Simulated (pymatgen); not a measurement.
# Powder pattern of VS₂

VS₂ is trigonal, space group P3̄m1 (No. 164). This is a computed pattern, not a measured one: kinematic X-ray intensities for Cu Kα radiation (1.5418 Å) from 5° to 95°, with the atoms at rest and neutral spherical atoms. Lines under 0.5 % of the strongest are left out.

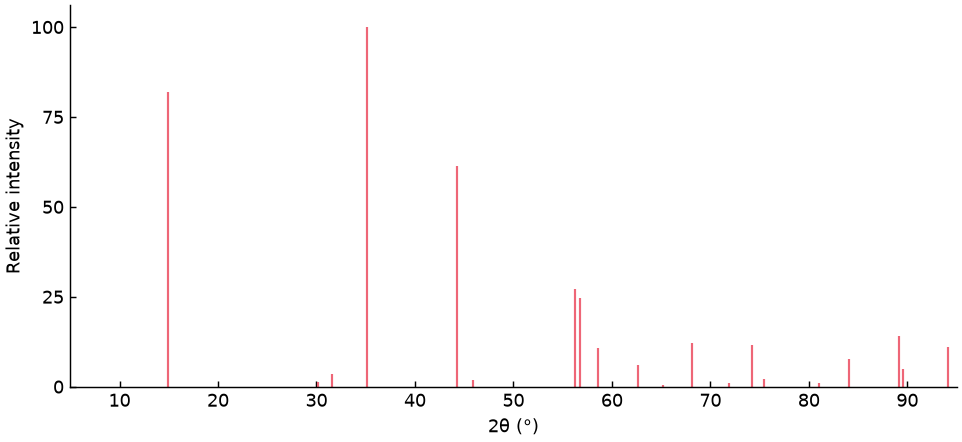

**Which spacing of lattice planes gives the strongest line?** d = λ / (2 sin θ) = 1.5418 / (2 × sin 17.560°) = 2.555 Å; the planes are (011).

**Where would the line at 14.93° stand with Mo Kα radiation (0.71073 Å)?** The spacing stays at 5.933 Å, so sin θ = 0.71073 / (2 × 5.933) = 0.0599 and 2θ = 6.9°.

**(110) stands at 56.27° and (001) at 14.93°. What are a and c of this trigonal cell?** (110) gives a = d√(4(h² + hk + k²)/3) = 1.635 × 2.000 = 3.27 Å; (001) gives c = d = 5.933 Å.

**How many lines reach a fifth of the strongest?** Five: at 14.9°, 35.1°, 44.2°, 56.3° and 56.8°.

Measured cost: 1.2 s on 1 thread of Arm Neoverse V2, shared host (pymatgen, X-ray powder pattern, VS2).
